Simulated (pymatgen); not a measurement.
# Diffraction lines of NdRh₃B

NdRh₃B (space group Pm3̄m, No. 221); a = 4.210 Å. What is shown is a simulation from the crystal structure: neutrons of 2.41 Å, from 5° to 80°, kinematic theory, B factors of 0.5 to 0.9 Å². Lines under 2 % of the strongest are left out.

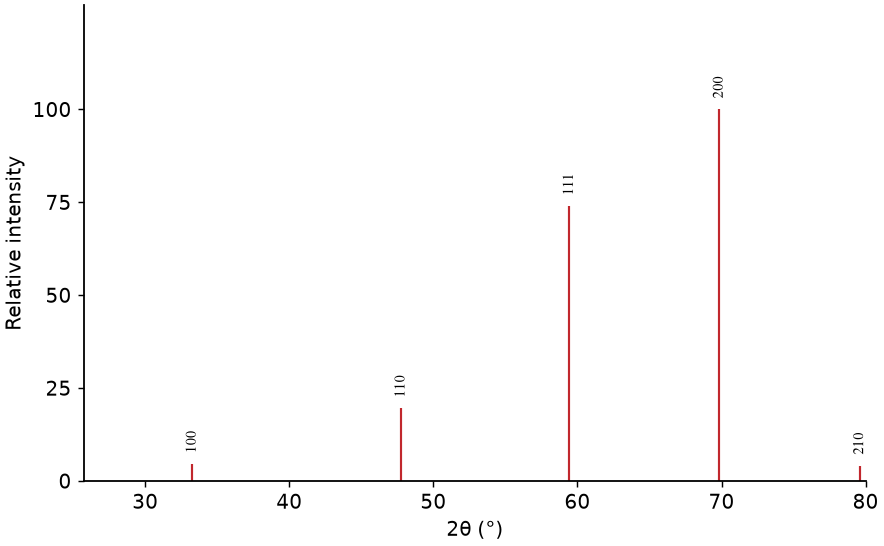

The strongest line is (200) at 2θ = 69.84°, which by Bragg's law belongs to a spacing of 2.105 Å. The next strongest, (111) at 59.44°, reaches 74 % of it. Towards low angles the pattern ends with (100) at 33.26°, from planes 4.210 Å apart. In a cubic cell a = d√(h² + k² + l²); (111) at 59.44° has d = 2.4306 Å and so gives a = 2.4306 × √3 = 4.210 Å.

Measured cost: 1.4 s on 1 thread of Arm Neoverse V2, shared host (pymatgen, neutron powder pattern, NdBRh3).
